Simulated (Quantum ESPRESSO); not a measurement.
Run report: Si, single-point calculation

Si (I4₁/amd, 2 atoms in the cell), computed with Kohn-Sham DFT of a periodic cell, PBE, SG15 PBE 1.2, no spin polarisation (Quantum ESPRESSO 7.5).

The structure derives from a Materials Project entry.

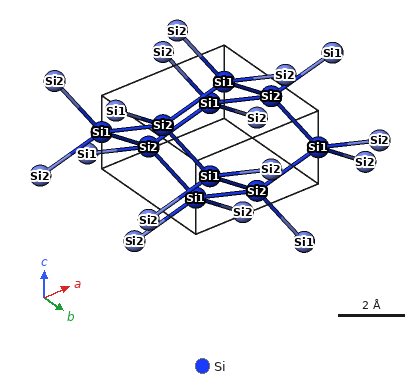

Figure 1. The structure (ball-and-stick view of the cell 2 times as large as that of the calculation, set on its symmetry axes, seen at an oblique angle; neighbours outside the cell are drawn fainter; atoms are numbered from 1 in the order of the input). An atom can appear more than once, as a periodic image.

### Input file
```
&CONTROL
  calculation = 'scf'
  prefix = 'pwscf'
  outdir = './tmp'
  pseudo_dir = './pseudo'
  tprnfor = .true.
  tstress = .true.
  disk_io = 'nowf'
/
&SYSTEM
  ibrav = 0
  nat = 2
  ntyp = 1
  ecutwfc = 40
  nbnd = 9
  occupations = 'smearing'
  smearing = 'fd'
  degauss = 0.00367493
/
&ELECTRONS
  conv_thr = 4d-10
  electron_maxstep = 120
  mixing_beta = 0.5
/
ATOMIC_SPECIES
Si    28.0850 Si_ONCV_PBE-1.2.upf
CELL_PARAMETERS angstrom
  -2.3713723045    2.3713723045    1.3292653899
   2.3713723045   -2.3713723045    1.3292653899
   2.3713723045    2.3713723045   -1.3292653899
ATOMIC_POSITIONS crystal
Si     0.5000000000    0.5000000000    0.0000000000
Si     0.2500000000    0.7500000000    0.5000000000
K_POINTS automatic
7 7 7 0 0 0
```

Machine: 2 threads of Arm Neoverse V1, 24 GiB of memory available, shared host.

Launch command:
```bash
OMP_NUM_THREADS=1 mpirun -n 2 pw.x -nk 2 -in pw.in > pw.out
```

### The program's output
```
This program is part of the open-source Quantum ESPRESSO suite
     for quantum simulation of materials; please cite
         "P. Giannozzi et al., J. Phys.:Condens. Matter 21 395502 (2009);
         "P. Giannozzi et al., J. Phys.:Condens. Matter 29 465901 (2017);
         "P. Giannozzi et al., J. Chem. Phys. 152 154105 (2020);
          URL
     in publications or presentations arising from this work. More details at

     Message from routine setup:
     using ibrav=0 with symmetry is DISCOURAGED, use correct ibrav instead

     K-points division:     npool     =       2
     Subspace diagonalization in iterative solution of the eigenvalue problem:
     a serial algorithm will be used

     G-vector sticks info
     --------------------
     sticks:   dense  smooth     PW     G-vecs:    dense   smooth      PW
     Sum         403     403    135                 6895     6895    1349

     Using Slab Decomposition

     bravais-lattice index     =            0
     lattice parameter (alat)  =       6.8171  a.u.
     unit-cell volume          =     201.7752 (a.u.)^3
     number of atoms/cell      =            2
     number of atomic types    =            1
     number of electrons       =         8.00
     number of Kohn-Sham states=            9
     kinetic-energy cutoff     =      40.0000  Ry
     charge density cutoff     =     160.0000  Ry
     scf convergence threshold =      4.0E-10
     mixing beta               =       0.5000
     number of iterations used =            8  plain     mixing
     Exchange-correlation= PBE
                           (   1   4   3   4   0   0   0)

     celldm(1)=   6.817109  celldm(2)=   0.000000  celldm(3)=   0.000000
     celldm(4)=   0.000000  celldm(5)=   0.000000  celldm(6)=   0.000000

     crystal axes: (cart. coord. in units of alat)
               a(1) = (  -0.657353   0.657353   0.368477 )
               a(2) = (   0.657353  -0.657353   0.368477 )
               a(3) = (   0.657353   0.657353  -0.368477 )

     reciprocal axes: (cart. coord. in units 2 pi/alat)
               b(1) = ( -0.000000  0.760627  1.356937 )
               b(2) = (  0.760627 -0.000000  1.356937 )
               b(3) = (  0.760627  0.760627  0.000000 )

     PseudoPot. # 1 for Si read from file:
     Si_ONCV_PBE-1.2.upf
     Pseudo is Norm-conserving, Zval =  4.0
     Generated using ONCVPSP code by D. R. Hamann
     Using radial grid of  602 points,  4 beta functions with:
                l(1) =   0
                l(2) =   0
                l(3) =   1
                l(4) =   1

     atomic species   valence    mass     pseudopotential
     Si                4.00    28.08500     Si( 1.00)

     16 Sym. Ops., with inversion, found ( 8 have fractional translation)

   Cartesian axes

     site n.     atom                  positions (alat units)
         1        Si     tau(   1) = (   0.0000000   0.0000000   0.3684769  )
         2        Si     tau(   2) = (   0.6573525   0.0000000   0.1842385  )

     number of k points=    40  Fermi-Dirac smearing, width (Ry)=  0.0037
                       cart. coord. in units 2pi/alat
        k(    1) = (   0.0000000   0.0000000   0.0000000), wk =   0.0058309
        k(    2) = (   0.1086610   0.1086610   0.0000000), wk =   0.0233236
        k(    3) = (   0.2173220   0.2173220   0.0000000), wk =   0.0233236
        k(    4) = (   0.3259829   0.3259829   0.0000000), wk =   0.0233236
        k(    5) = (   0.1086610  -0.0000000   0.1938481), wk =   0.0466472
        k(    6) = (   0.2173220   0.1086610   0.1938481), wk =   0.0932945
        k(    7) = (   0.3259829   0.2173220   0.1938481), wk =   0.0932945
        k(    8) = (   0.4346439   0.3259829   0.1938481), wk =   0.0466472
        k(    9) = (   0.2173220  -0.0000000   0.3876963), wk =   0.0466472
        k(   10) = (   0.3259829   0.1086610   0.3876963), wk =   0.0932945
        k(   11) = (   0.4346439   0.2173220   0.3876963), wk =   0.0932945
        k(   12) = (   0.1086610  -0.1086610   0.3876963), wk =   0.0466472
        k(   13) = (   0.3259829  -0.0000000   0.5815444), wk =   0.0466472
        k(   14) = (   0.4346439   0.1086610   0.5815444), wk =   0.0932945
        k(   15) = (   0.5433049   0.2173220   0.5815444), wk =   0.0466472
        k(   16) = (   0.1086610  -0.2173220   0.5815444), wk =   0.0932945
        k(   17) = (   0.2173220   0.2173220   0.3876963), wk =   0.0466472
        k(   18) = (   0.3259829   0.3259829   0.3876963), wk =   0.0466472
        k(   19) = (  -0.0000000  -0.0000000   0.3876963), wk =   0.0116618
        k(   20) = (   0.3259829   0.2173220   0.5815444), wk =   0.0932945
        k(   21) = (   0.4346439   0.3259829   0.5815444), wk =   0.0466472
        k(   22) = (   0.0000000  -0.1086610   0.5815444), wk =   0.0466472
        k(   23) = (  -0.0000000  -0.2173220   0.7753926), wk =   0.0466472
        k(   24) = (   0.1086610  -0.1086610   0.7753926), wk =   0.0466472
        k(   25) = (  -0.0000000   0.4346439  -0.3876963), wk =   0.0466472
        k(   26) = (  -0.6519659  -0.2173220  -0.3876963), wk =   0.0932945
        k(   27) = (  -0.0000000   0.3259829  -0.1938481), wk =   0.0466472
        k(   28) = (   0.1086610   0.4346439  -0.1938481), wk =   0.0932945
        k(   29) = (  -0.5433049  -0.2173220  -0.1938481), wk =   0.0466472
        k(   30) = (  -0.0000000   0.2173220  -0.0000000), wk =   0.0233236
        k(   31) = (   0.1086610   0.3259829  -0.0000000), wk =   0.0466472
        k(   32) = (   0.2173220   0.4346439  -0.0000000), wk =   0.0466472
        k(   33) = (   0.0000000  -0.0000000   0.7753926), wk =   0.0116618
        k(   34) = (  -0.0000000  -0.1086610   0.9692407), wk =   0.0466472
        k(   35) = (  -0.0000000   0.5433049  -0.1938481), wk =   0.0466472
        k(   36) = (  -0.6519659  -0.1086610  -0.1938481), wk =   0.0466472
        k(   37) = (  -0.0000000   0.4346439   0.0000000), wk =   0.0233236
        k(   38) = (   0.1086610   0.5433049   0.0000000), wk =   0.0466472
        k(   39) = (  -0.0000000  -0.0000000   1.1630889), wk =   0.0116618
        k(   40) = (  -0.0000000   0.6519659  -0.0000000), wk =   0.0233236

     Dense  grid:     6895 G-vectors     FFT dimensions: (  32,  32,  30)

     Initial potential from superposition of free atoms

     starting charge       7.9075, renormalised to       8.0000
     Starting wfcs are random

     Self-consistent Calculation

     iteration #  1     ecut=    40.00 Ry     beta= 0.50
     Davidson diagonalization with overlap
     ethr =  1.00E-02,  avg # of iterations =  7.8

     Threshold (ethr) on eigenvalues was too large:
     Diagonalizing with lowered threshold

     Davidson diagonalization with overlap
     ethr =  1.32E-04,  avg # of iterations =  4.5

     total energy              =     -15.72739835 Ry
     estimated scf accuracy    <       0.01059981 Ry

     iteration #  2     ecut=    40.00 Ry     beta= 0.50
     Davidson diagonalization with overlap
     ethr =  1.32E-04,  avg # of iterations =  1.2

     total energy              =     -15.72748307 Ry
     estimated scf accuracy    <       0.00248377 Ry

     iteration #  3     ecut=    40.00 Ry     beta= 0.50
     Davidson diagonalization with overlap
     ethr =  3.10E-05,  avg # of iterations =  2.2

     total energy              =     -15.72752373 Ry
     estimated scf accuracy    <       0.00001802 Ry

     iteration #  4     ecut=    40.00 Ry     beta= 0.50
     Davidson diagonalization with overlap
     ethr =  2.25E-07,  avg # of iterations =  4.0

     total energy              =     -15.72752822 Ry
     estimated scf accuracy    <       0.00000008 Ry

     iteration #  5     ecut=    40.00 Ry     beta= 0.50
     Davidson diagonalization with overlap
     ethr =  1.05E-09,  avg # of iterations =  3.4

     total energy              =     -15.72752834 Ry
     estimated scf accuracy    <       0.00000002 Ry

     iteration #  6     ecut=    40.00 Ry     beta= 0.50
     Davidson diagonalization with overlap
     ethr =  2.70E-10,  avg # of iterations =  1.9

     total energy              =     -15.72752834 Ry
     estimated scf accuracy    <          8.7E-10 Ry

     iteration #  7     ecut=    40.00 Ry     beta= 0.50
     Davidson diagonalization with overlap
     ethr =  1.09E-11,  avg # of iterations =  2.0

     End of self-consistent calculation

          k = 0.0000 0.0000 0.0000 (   845 PWs)   bands (ev):

    -3.9691   7.5005   7.5005   8.1789  11.4623  17.4175  19.0668  19.0668
    19.0670

          k = 0.1087 0.1087 0.0000 (   851 PWs)   bands (ev):

    -3.7085   5.0502   7.7345   9.6024  13.1351  15.5574  17.7231  18.7847
    19.4034

          k = 0.2173 0.2173 0.0000 (   853 PWs)   bands (ev):

    -2.9291   2.4032   8.4348  10.6116  13.2234  15.5793  16.5608  18.3189
    18.6779

          k = 0.3260 0.3260 0.0000 (   848 PWs)   bands (ev):

    -1.6384   0.1487   9.5957  11.2031  11.8929  13.5671  18.0710  18.1823
    18.9767

          k = 0.1087-0.0000 0.1938 (   859 PWs)   bands (ev):

    -3.4239   6.5859   7.3017   9.9785  12.6359  14.7070  15.3004  17.5948
    17.6087

          k = 0.2173 0.1087 0.1938 (   855 PWs)   bands (ev):

    -2.9048   4.1231   7.5344  11.2091  13.3098  14.2986  15.1591  16.4184
    17.7438

          k = 0.3260 0.2173 0.1938 (   859 PWs)   bands (ev):

    -1.8715   1.6809   8.4556  11.4525  12.1914  13.6266  15.0991  16.0942
    19.3983

          k = 0.4346 0.3260 0.1938 (   864 PWs)   bands (ev):

    -0.3373  -0.3337   9.8112   9.8200  12.4459  13.9466  14.8346  14.8702
    22.3882

          k = 0.2173-0.0000 0.3877 (   861 PWs)   bands (ev):

    -1.8002   6.3456   7.3424   9.2099  11.8330  13.5022  13.6608  15.6647
    16.1349

          k = 0.3260 0.1087 0.3877 (   860 PWs)   bands (ev):

    -1.0308   4.1775   7.5530   8.4331  11.3558  13.4946  14.6146  15.8269
    18.3302

          k = 0.4346 0.2173 0.3877 (   868 PWs)   bands (ev):

     0.2411   1.9954   7.6820   8.8660  10.3180  12.2484  15.8907  17.3892
    18.7893

          k = 0.1087-0.1087 0.3877 (   856 PWs)   bands (ev):

    -2.0576   6.5366   8.7818  10.0932  11.1226  11.7996  14.2012  14.7680
    15.5745

          k = 0.3260-0.0000 0.5815 (   865 PWs)   bands (ev):

     0.8456   4.5695   7.3445   7.9232   9.1952  11.3833  14.6458  15.4444
    17.8982

          k = 0.4346 0.1087 0.5815 (   864 PWs)   bands (ev):

     1.8125   3.8261   5.4409   8.1995   9.5885  12.3350  13.4608  17.2038
    18.9455

          k = 0.5433 0.2173 0.5815 (   867 PWs)   bands (ev):

     2.8962   3.3754   4.1302   8.3122  10.2056  11.2883  15.4349  16.4048
    19.2871

          k = 0.1087-0.2173 0.5815 (   868 PWs)   bands (ev):

     0.3499   5.7359   7.0776   7.5720  10.1632  12.1826  13.1528  14.9312
    17.7055

          k = 0.2173 0.2173 0.3877 (   864 PWs)   bands (ev):

    -1.2859   3.9718   8.9157   9.5359  10.9631  12.3779  15.4515  15.8933
    16.6857

          k = 0.3260 0.3260 0.3877 (   870 PWs)   bands (ev):

    -0.0090   1.7556   8.9089   9.0635  11.7500  13.0758  13.8081  15.0364
    19.4168

          k =-0.0000-0.0000 0.3877 (   861 PWs)   bands (ev):

    -2.3156   8.6752   8.6752   9.5977  11.5470  11.8018  13.1206  13.8820
    13.8820

          k = 0.3260 0.2173 0.5815 (   865 PWs)   bands (ev):

     1.3479   4.5574   5.4004   6.8246  11.5069  14.0119  15.0384  15.2292
    16.5203

          k = 0.4346 0.3260 0.5815 (   869 PWs)   bands (ev):

     2.7677   2.8517   5.0080   6.5888  12.6836  13.5067  15.6660  16.5256
    17.5929

          k = 0.0000-0.1087 0.5815 (   863 PWs)   bands (ev):

    -0.1541   6.9320   8.1879   8.5468   9.1635  11.5858  11.8976  13.7376
    16.0478

          k =-0.0000-0.2173 0.7754 (   858 PWs)   bands (ev):

     2.5253   3.3969   5.9491   6.8876   9.4011  12.0604  12.8201  17.7677
    20.1554

          k = 0.1087-0.1087 0.7754 (   864 PWs)   bands (ev):

     2.6167   4.3424   4.6042   7.7819   7.9611  11.9821  14.6504  15.8371
    19.6259

          k =-0.0000 0.4346-0.3877 (   864 PWs)   bands (ev):

    -0.2694   4.3747   5.6554   7.4044  10.1070  14.0223  15.0674  17.7575
    20.6227

          k =-0.6520-0.2173-0.3877 (   864 PWs)   bands (ev):

     0.9842   2.6864   6.2433   6.9823   8.1582  13.9464  17.1378  18.9960
    21.2619

          k =-0.0000 0.3260-0.1938 (   851 PWs)   bands (ev):

    -2.3884   4.1178   5.3284  11.2825  12.3401  14.8010  16.3104  17.0637
    18.7455

          k = 0.1087 0.4346-0.1938 (   861 PWs)   bands (ev):

    -1.3617   2.1349   5.8352   9.1247  11.7326  16.1458  16.8159  19.0244
    19.6729

          k =-0.5433-0.2173-0.1938 (   863 PWs)   bands (ev):

     0.1547   0.1662   7.2352   7.2574  11.5168  16.5765  17.3513  17.9818
    21.5446

          k =-0.0000 0.2173-0.0000 (   851 PWs)   bands (ev):

    -3.4485   4.8575   5.9341  11.6061  13.6655  13.9936  17.9955  18.4117
    19.4891

          k = 0.1087 0.3260-0.0000 (   855 PWs)   bands (ev):

    -2.6712   2.6164   6.2582  11.2221  13.0162  16.8444  16.8736  18.0501
    18.7679

          k = 0.2173 0.4346-0.0000 (   858 PWs)   bands (ev):

    -1.3849   0.3929   7.4411   9.1129  14.2177  15.5735  17.4725  17.8030
    20.0689

          k = 0.0000-0.0000 0.7754 (   865 PWs)   bands (ev):

     2.4304   5.3333   5.5820   6.4737   6.4737  14.3872  14.3883  14.3883
    17.9502

          k =-0.0000-0.1087 0.9692 (   860 PWs)   bands (ev):

     2.1789   3.3650   4.7358   5.8057   6.6682  16.1093  17.0802  19.0096
    21.9357

          k =-0.0000 0.5433-0.1938 (   869 PWs)   bands (ev):

    -0.3519   2.5894   3.9404   6.7914  11.0744  18.5405  19.1413  19.6329
    21.8063

          k =-0.6520-0.1087-0.1938 (   858 PWs)   bands (ev):

     1.1082   1.1299   4.8847   4.9032  10.8459  18.7485  20.4396  21.0956
    21.1654

          k =-0.0000 0.4346 0.0000 (   863 PWs)   bands (ev):

    -1.9010   2.8315   4.1443   8.6968  15.2351  16.4026  17.9495  18.6103
    20.7388

          k = 0.1087 0.5433 0.0000 (   862 PWs)   bands (ev):

    -0.6308   1.0988   4.8699   6.5408  15.6623  15.9023  18.8548  20.1176
    21.6822

          k =-0.0000-0.0000 1.1631 (   853 PWs)   bands (ev):

     2.0535   2.0943   3.4646   3.4646  10.6153  19.8373  21.4106  21.4106
    21.7532

          k =-0.0000 0.6520-0.0000 (   873 PWs)   bands (ev):

     0.5870   1.8003   3.1960   4.3903  15.5027  15.5469  21.7101  22.6428
    23.5805

     the Fermi energy is     9.9382 ev

!    total energy              =     -15.72752834 Ry
     estimated scf accuracy    <          6.7E-11 Ry
     smearing contrib. (-TS)   =      -0.00028875 Ry
     internal energy E=F+TS    =     -15.72723959 Ry

     The total energy is F=E-TS. E is the sum of the following terms:
     one-electron contribution =       8.64806659 Ry
     hartree contribution      =       0.17243614 Ry
     xc contribution           =      -4.90355874 Ry
     ewald contribution        =     -19.64418358 Ry

     convergence has been achieved in   7 iterations

     Forces acting on atoms (cartesian axes, Ry/au):

     atom    1 type  1   force =    -0.00000000    0.00000000   -0.00000000
     atom    2 type  1   force =     0.00000000   -0.00000000    0.00000000

     Total force =     0.000000     Total SCF correction =     0.000000

     Computing stress (Cartesian axis) and pressure

          total   stress  (Ry/bohr**3)                   (kbar)     P=       36.70
   0.00038933   0.00000000   0.00000000           57.27        0.00        0.00
   0.00000000   0.00038933  -0.00000000            0.00       57.27       -0.00
   0.00000000  -0.00000000  -0.00003019            0.00       -0.00       -4.44

=------------------------------------------------------------------------------=
   JOB DONE.
=------------------------------------------------------------------------------=
```

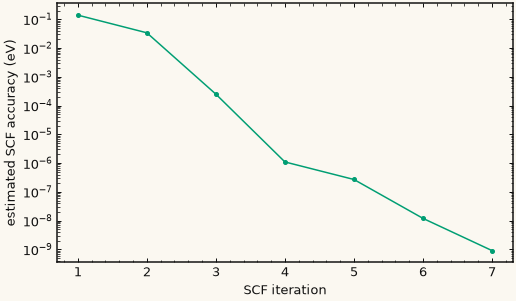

Figure 2. Convergence of the self-consistent field: estimated SCF accuracy against the iteration. The field takes 7 iterations in all.

### Key numbers

- outcome: converged
- space group (tolerance 0.01 Å): I4₁/amd (141)
- electrons treated: 8
- free energy: −213.9839 eV
- Fermi energy: 9.938 eV
- gap on the k-point mesh: none (metallic)
- pressure: 3.67 GPa
- largest force (length of the vector): under 0.001 eV/Å
- wall time: 3 s (CPU time 5.9 s)
- peak memory: 0.1 GiB

### Remarks

Points of doubt noted for this run: coarse mesh.
